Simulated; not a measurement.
## A series of single points on ZrS2

System: ZrS2 (P-3m1, 3 atoms in the cell).
Method: DFT, PBEsol, PAW with the program's default frozen-core files, scalar-relativistic, no spin polarisation.

The 6 runs differ only in the geometry, by a strain of the cell at fixed fractional positions. Against run 4, the strain is εzz = η. The structure derives from an entry of the Crystallography Open Database.

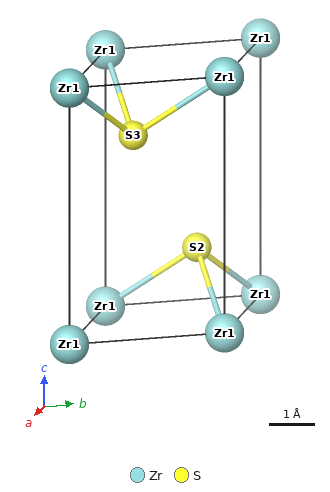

Figure 1. The structure of run 4 (ball-and-stick view of the cell of the calculation, seen slightly off an axis; atoms are numbered from 1 in the order of the input).

**Input of run 4**
```yaml
crystal:
  lattice:
    - [3.6299990406, 0.0, 0.0]
    - [-1.8149995203, 3.1436713848, 0.0]
    - [0.0, 0.0, 5.9085]
  atoms:
    - { symbol: Zr, position: [0.0, 0.0, 0.0] }
    - { symbol: S, position: [0.3333333333, 0.6666666667, 0.2492] }
    - { symbol: S, position: [0.6666666667, 0.3333333333, 0.7508] }
kpoints:
  mp_grid: { grid: [10, 10, 5] }
scf:
  occupations: { method: fermi_dirac, width: 0.01 }
hamiltonian:
  xc: pbesol
  pseudopotentials: { kind: paw }
output:
  forces: true
  stress: true
  eigenvalues: true
  efg: { contact_densities: true }
```

Command:
```bash
dft run input.yaml --threads 1 --pin off --max-ram 6144MiB --backend cpu --events-out ev --progress --plain --runs-dir out
```

Lattice vectors (Å) and fractional positions of run 4:
```
   3.629999    0.000000    0.000000
  -1.815000    3.143671    0.000000
   0.000000    0.000000    5.908500
Zr  0.000000  0.000000  0.000000
S   0.333333  0.666667  0.249200
S   0.666667  0.333333  0.750800
```

Run 2 differs from it as follows:
```diff
-    - [0.0, 0.0, 5.9085]
+    - [0.0, 0.0, 5.733]
```

**Results, with one run withheld**

```tsv
run	strain parameter η (%)	free energy per atom, from the lowest run given (meV)	pressure (GPa)	gap on the mesh (eV)
1	−3.9604	6.31	2.42	0.74
2	−2.9703	?	?	?
3	−1.9802	0.00	0.51	0.76
4	0.0000	0.97	−1.24	0.77
5	0.9901	4.07	−2.05	0.77
6	1.9802	8.85	−2.83	0.74
```

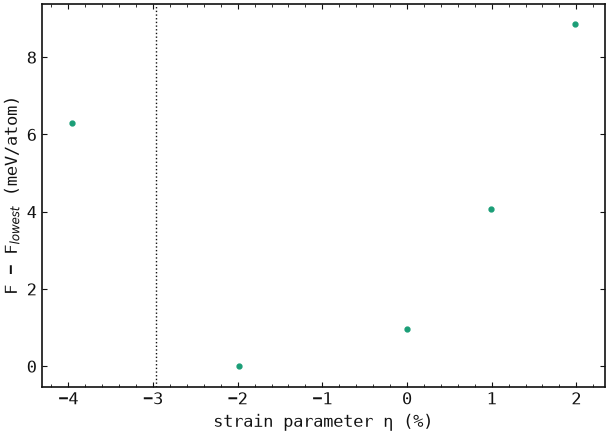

Figure 2. Free energy per atom of the runs given; the dotted line marks run 2.

What should run 2 give?

A cubic polynomial in the coordinate, fitted to the 5 runs given, misses them by under 0.01 meV per atom. With x = η + 0.5941, it reads F = −0.063253 + 1.2106 x + 0.89523 x² − 0.0079645 x³ (meV per atom). At run 2 it gives 2.22 meV per atom, and the run itself gives 2.22. The fit has its minimum at η = −1.2642 %. The gap on the mesh lies between 0.74 eV (run 6) and 0.77 eV (run 5); run 2 has 0.75 eV. These are gaps of this functional on this mesh, which can miss the band edges; they aren't the measured gap.

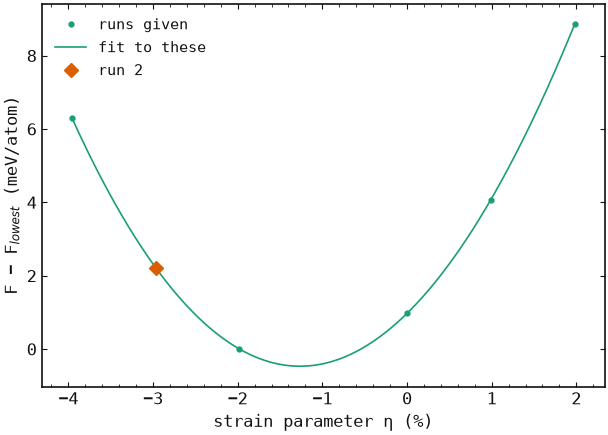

Figure 3. The fit and the withheld run.

**Output, shortened to warnings, some set-up lines, iterations and results (run 2)**
```
Basis set: ecut = 420 eV, 1255 PW (Γ), exchange–correlation on 50×50×80 points (8 copies of the dense FFT grid, shifted against one another)
Symmetry: 12 space group operations
k-points: 58 of 500
Initial density: superposition of atomic densities (neutral atoms: chi_scale 0, normalization atom), corrected by the library's trained network
[...]
SCF iter   1: F=—  HF=-5903.155073 eV  |F-HF|=—  |Δ(HF+E_count)|=         —  Δρ=5.49e-3  dr2=4.12e-2  ethr=1.77e-3  ⟨swp⟩=6.0  Hψ=5235  notcnv=0
SCF iter   2: F=—  HF=-5903.146866 eV  |F-HF|=—  |Δ(HF+E_count)|=   8.21e-3  Δρ=1.79e-3  dr2=2.11e-3  ethr=1.71e-4  ⟨swp⟩=2.0  Hψ=1598  notcnv=0
SCF iter   3: F=—  HF=-5903.146685 eV  |F-HF|=—  |Δ(HF+E_count)|=   1.80e-4  Δρ=8.66e-4  dr2=5.04e-4  ethr=8.81e-6  ⟨swp⟩=3.0  Hψ=1586  notcnv=0
SCF iter   4: F=—  HF=-5903.146702 eV  |F-HF|=—  |Δ(HF+E_count)|=   1.62e-5  Δρ=1.29e-4  dr2=1.15e-5  ethr=2.10e-6  ⟨swp⟩=2.1  Hψ=1547  notcnv=0
SCF iter   5: F=—  HF=-5903.146748 eV  |F-HF|=—  |Δ(HF+E_count)|=   4.59e-5  Δρ=3.14e-5  dr2=8.22e-7  ethr=4.77e-8  ⟨swp⟩=2.3  Hψ=1462  notcnv=0
SCF iter   6: F=-5903.146749 eV  HF=-5903.146749 eV  |F-HF|=2.35e-8  |Δ(HF+E_count)|=   1.15e-6  Δρ=6.26e-6  dr2=4.50e-8  ethr=4.17e-10  ⟨swp⟩=6.0  Hψ=4498  notcnv=0
SCF 1 converged in 6 iterations: F = -5903.146749 eV  dr2 = 4.50e-8
SCF converged after 6 iterations
Free energy (F): -5903.146749 eV
Harris-Foulkes:  -5903.146749 eV  (|F-HF|=2.35e-8)
Internal energy: -5903.146749 eV  (E = F + TS)
E sigma→0 (E₀):  -5903.146749 eV
Fermi energy:    8.017209 eV
--- Per-component energies (eV) ---
  E_band       = -154.401444
  E_kinetic    = 547.983445
  E_local      = -1255.262741  (includes V_loc(G=0)·N_el)
  E_nonlocal   = 136.750811
  E_hartree    = 436.746736
  E_xc         = -354.024064
  E_vxc        = -366.733948  (∫ρ·V_xc dr)
  E_paw        = -4067.792491  (= ΣΔE_a)
  E_vpaw       = -90.637835  (= ΣTr[D̂ρ^β])
  E_aug_tail   = 0.000025  (compensation charges beyond the density's cutoff)
  E_ewald      = -1347.838089
  E_core_change = 0.289619  (= ΣΔE_core)
  E_smearing   = -0.000000  (= −TS)
  E_closure    = -0.000000  (closes the sum)
  Σ components = -5903.146749   (vs F -5903.146749, Δ=0.00e0)
--- Forces (eV/Å), atoms counted from 1 ---
  atom   1  Zr     0.00000000     0.00000000     0.00000000
  atom   2  S     -0.00000000    -0.00000000     0.24030829
  atom   3  S      0.00000000     0.00000000    -0.24030829
  max |Σ_I F_I| component: 7.89e-31 eV/Å
--- Stress (GPa, compression-positive) ---
        1.032458       0.000000       0.000000
        0.000000       1.032458       0.000000
        0.000000       0.000000       2.263937
  P = ⅓ Tr σ = 1.4430 GPa (14.430 kbar)
--- PAW observables at the nuclei: V_zz in 10²¹ V/m², potentials from the cell's mean, atoms counted from 1 ---
  atom   1  Zr V_zz =    -1.218144   η = 0.0000   by run symmetry: allowed
            electrostatic potential = -5921.125821 V   contact ρ = 489715.086457 e/Å³
  atom   2  S  V_zz =    +0.037774   η = 0.0000   by run symmetry: allowed
            electrostatic potential = -1634.607686 V   contact ρ = 19701.106246 e/Å³
  atom   3  S  V_zz =    +0.037774   η = 0.0000   by run symmetry: allowed
            electrostatic potential = -1634.607686 V   contact ρ = 19701.106246 e/Å³
```

Warnings of the run: the field gradients leave out spin–orbit coupling.

Run times: 6 timed runs behind this (inputs of 3 atoms) took 4.8 to 5.3 s of wall time each (median 5 s), on one thread of Arm Neoverse V2. The hosts were shared with other jobs. The program was a development build.
